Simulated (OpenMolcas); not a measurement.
Ti³⁺: multiconfigurational calculation

- system: Ti³⁺, among 6 point charges of −1.5 e at 2.15 Å, octahedron (Oh), whose field is part of the energies.
- method: state-averaged CASSCF, active space 1 electron in the shell 3d, basis ANO-RCC-VDZP, DKH2 scalar Hamiltonian, spin-orbit coupling by RASSI with atomic mean-field integrals (OpenMolcas)

### Results in brief

- outcome: converged
- energy of the lowest spin-free term: −857.73430 hartree
- energy of the lowest spin-orbit level: −857.73467 hartree
- largest spread among components of a term: 0.0 cm⁻¹
- hardware: 1 thread of Arm Neoverse V2, 24 GiB of memory available, shared host
- wall time: 1.3 s

### Notes

To bear in mind: point charges lack covalency, field too small at true ligand charges.

### Input
```
&GATEWAY
Coord
1

Ti 0.0 0.0 0.0
Basis=ANO-RCC-VDZP
Group=XYZ
NoMove
AngMom=0.0 0.0 0.0
AMFI
XField
3 Angstrom 0
2.150000 0.000000 0.000000 -1.500000
0.000000 2.150000 0.000000 -1.500000
0.000000 0.000000 2.150000 -1.500000
&SEWARD
&RASSCF
FileOrb=start.orb
Symmetry=1
Spin=2
nActEl=1 0 0
Inactive=3 6
Ras2=5 0
CIRoot=5 5 1
SDav=5
CIMx=300
Iter=120 100
PrWF=0.3
OrbListing=Nothing
MaxOrb=0
>>> COPY $Project.JobIph JOB001
&RASSI
NrOfJobIphs=1 5
1 2 3 4 5
IphNames
JOB001
EJob
SpinOrbit
DIPRint=1.0
SOCoupling=1000.0
Subsets=2
Property=9
'ANGMOM' 1 'ANGMOM' 2 'ANGMOM' 3 'MLTPL  1' 1 'MLTPL  1' 2 'MLTPL  1' 3
'AMFI' 1 'AMFI' 2 'AMFI' 3
SOProperty=3
'ANGMOM' 1 'ANGMOM' 2 'ANGMOM' 3
```

The file start.orb holds starting orbitals from an earlier step. A driver script formed the levels outside the program, from RASSI's spin-orbit matrix and the active-space energies, averaged over the components of each term or state.

Run as:
```bash
OMP_NUM_THREADS=1 MOLCAS_MEM=1689 MOLCAS_PROJECT=a pymolcas a.inp > a.log  # once for each step of the input, in one work folder
```

### The program's output (extracts)
```
--- SEWARD ---
Basis set label: TI.ANO-RCC...5S4P2D1F.

      Electronic valence basis set:
      ------------------
      Associated Effective Charge  22.000000 au
      Associated Actual Charge     22.000000 au
      Nuclear Model: Point charge

      Shell  nPrim  nBasis  Cartesian Spherical Contaminant
         s      21       5        X
         p      15       4        X
         d      10       2                 X
         f       6       1                 X
                  Relativistic Douglas-Kroll-Hess integrals:
                    - DKH order of Hamiltonian: 2
                    - DKH order of Properties : 0
                  Atomic mean-field integrals
--- RASSCF ---
Wave function specifications:
      -----------------------------

      Number of closed shell electrons          18
      Number of electrons in active shells       1
      Max number of holes in RAS1 space          0
      Max nr of electrons in RAS3 space          0
      Number of inactive orbitals                9
      Number of active orbitals                  5
      Number of secondary orbitals              20
      Spin quantum number                      0.5
      State symmetry                             1
Orbital specifications:
      -----------------------

      Symmetry species                           1   2
                                                ag  au
      Frozen orbitals                            0   0
      Inactive orbitals                          3   6
      Active orbitals                            5   0
      RAS1 orbitals                              0   0
      RAS2 orbitals                              5   0
      RAS3 orbitals                              0   0
      Secondary orbitals                         7  13
      Deleted orbitals                           0   0
      Number of basis functions                 15  19
      Number of CSFs                             5
      Number of root(s) required                 5
      Iter CI   SX   CI       RASSCF       Energy    max ROT     max BLB   max BLB  Level Ln srch  Step   QN
          iter iter root      energy       change     param      element    value   shift minimum  type update
 Nr of preliminary CI iterations:   1
        1   1    5    0  -857.64736221    0.00E+00  -2.07E-01*   4  10 2 -2.33E-01*  0.35   0.00    SX    NO
        2   1    5    0  -857.72508921   -7.77E-02* -2.21E-02    6  12 2  5.30E-02*  0.45   0.00    SX    NO
        3   1    4    0  -857.72688721   -1.80E-03*  7.88E-03    6  12 2  5.75E-03*  0.45   0.00    SX    NO
        4   1    4    0  -857.72698817   -1.01E-04*  1.92E-03    5  11 2  2.15E-03*  0.45   0.00    SX    NO
        5   1    4    0  -857.72699516   -6.98E-06*  7.80E-04    5  11 2  5.03E-04*  0.45   1.36    QN   YES
        6   1    3    0  -857.72699571   -5.47E-07* -1.20E-05    4   7 2 -2.12E-05   0.46   1.00    QN   YES
        7   1    3    0  -857.72699571   -5.14E-10   3.29E-06    5   8 2 -5.38E-06   0.46   1.30    QN   YES
      Convergence after  7 iterations
        8   1    3    0  -857.72699571   -3.49E-11   3.29E-06    5   8 2 -1.75E-07   0.46   1.30    QN   YES
      Natural orbitals and occupation numbers for root  1
      sym 1:   1.000000   0.000000   0.000000   0.000000   0.000000
      Natural orbitals and occupation numbers for root  2
      sym 1:  -0.000000   0.000000   0.000000   1.000000  -0.000000
      Natural orbitals and occupation numbers for root  3
      sym 1:  -0.000000   1.000000   0.000000  -0.000000  -0.000000
::    RASSCF root number  1 Total energy:   -857.73429708
::    RASSCF root number  2 Total energy:   -857.73429708
::    RASSCF root number  3 Total energy:   -857.73429708
::    RASSCF root number  4 Total energy:   -857.71604364
::    RASSCF root number  5 Total energy:   -857.71604364
--- RASSI ---
SPIN-FREE ENERGIES:
  (Shifted by EMIN (a.u.) =       -857.7342970834)

 SF State       Relative EMIN(au)   Rel lowest level(eV)    D:o, cm**(-1)      L_eff

     1             0.0000000000        0.0000000000              0.0000         2.0
     2             0.0000000000        0.0000000000              0.0000         2.0
     3             0.0000000000        0.0000000000              0.0000         2.0
     4             0.0182534426        0.4967014778           4006.1676         2.0
     5             0.0182534426        0.4967014778           4006.1676         2.0
     Dipole printing threshold changed to   1.00000000E+00
Eigenvalues of complex Hamiltonian:
   -----------------------------------
  (Shifted by EMIN (a.u.) =       -857.7342970834)

 SO State       Relative EMIN(au)   Rel lowest level(eV)    D:o, cm**(-1)     J-value

     1            -0.0003756938        0.0000000000              0.0000         1.7
     2            -0.0003756938        0.0000000000              0.0000         1.7
     3            -0.0003756938        0.0000000000              0.0000         1.3
     4            -0.0003756938        0.0000000000              0.0000         1.2
     5             0.0006741468        0.0285676192            230.4134         2.0
     6             0.0006741468        0.0285676192            230.4134         2.0
     7             0.0182920631        0.5079755443           4097.0991         2.1
     8             0.0182920631        0.5079755443           4097.0991         2.1
     9             0.0182920631        0.5079755443           4097.0991         1.2
    10             0.0182920631        0.5079755443           4097.0991         1.2
Weights of the five most important spin-orbit-free states for each spin-orbit state.

 SO State  Total energy (au)           Spin-free states, spin, and weights
 -------------------------------------------------------------------------------------------------------
    1        -0.000376       3 0.5  0.6653    2 0.5  0.1665    1 0.5  0.1661    5 0.5  0.0016    4 0.5  0.0005
    2        -0.000376       3 0.5  0.6594    2 0.5  0.1989    1 0.5  0.1396    5 0.5  0.0016    4 0.5  0.0004
    3        -0.000376       1 0.5  0.5031    2 0.5  0.4948    4 0.5  0.0016    5 0.5  0.0005    3 0.5  0.0000
    4        -0.000376       1 0.5  0.5217    2 0.5  0.4704    3 0.5  0.0058    4 0.5  0.0016    5 0.5  0.0004
    5         0.000674       2 0.5  0.3333    3 0.5  0.3333    1 0.5  0.3333    4 0.5  0.0000    5 0.5  0.0000
    6         0.000674       2 0.5  0.3333    3 0.5  0.3333    1 0.5  0.3333    5 0.5  0.0000    4 0.5  0.0000
    7         0.018292       5 0.5  0.9979    2 0.5  0.0010    3 0.5  0.0010    1 0.5  0.0000    4 0.5  0.0000
    8         0.018292       5 0.5  0.9979    2 0.5  0.0010    3 0.5  0.0010    1 0.5  0.0000    4 0.5  0.0000
    9         0.018292       4 0.5  0.9979    1 0.5  0.0014    3 0.5  0.0003    2 0.5  0.0003    5 0.5  0.0000
   10         0.018292       4 0.5  0.9979    1 0.5  0.0014    3 0.5  0.0003    2 0.5  0.0003    5 0.5  0.0000
 -------------------------------------------------------------------------------------------------------
```

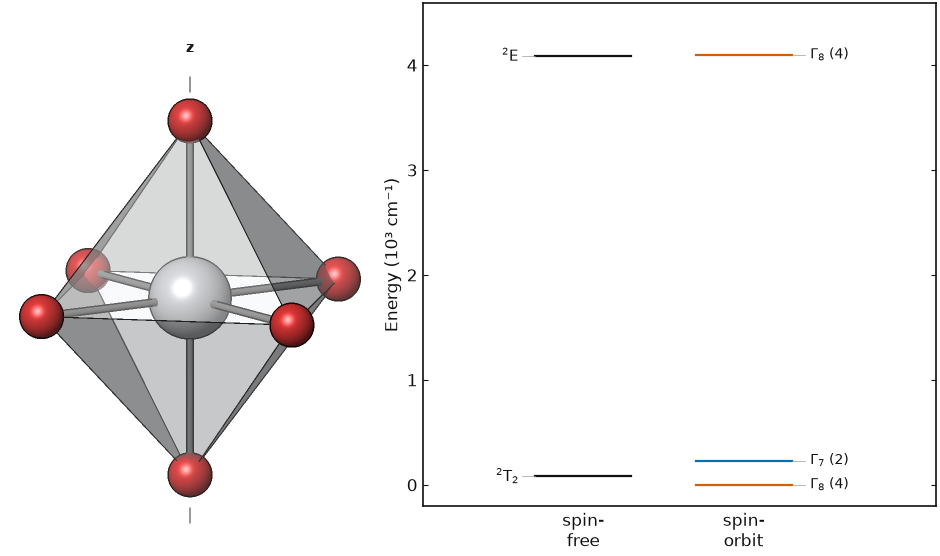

Ti³⁺ (3d) among 6 point charges of −1.5 e at 2.15 Å, arranged as: octahedron (Oh), with its levels. Labels give the representation in O, Td, D4 or D3 as the site allows (double group for half-integer spin) where it could be assigned and, in brackets, the degeneracy; spin-free states, where drawn, share the zero of the spin-orbit levels. The ground level is Γ₈, 4-fold degenerate, 100 % from states of spin multiplicity 2. The next level lies at 230 cm⁻¹ (Γ₇). The lowest spin-free state is ²T₂, from the free-ion D term; of the same spin there follows at 4,010 cm⁻¹ (²E) above it. A ligand-field fit to the spin-free states gives |10Dq| = 4,010 cm⁻¹.
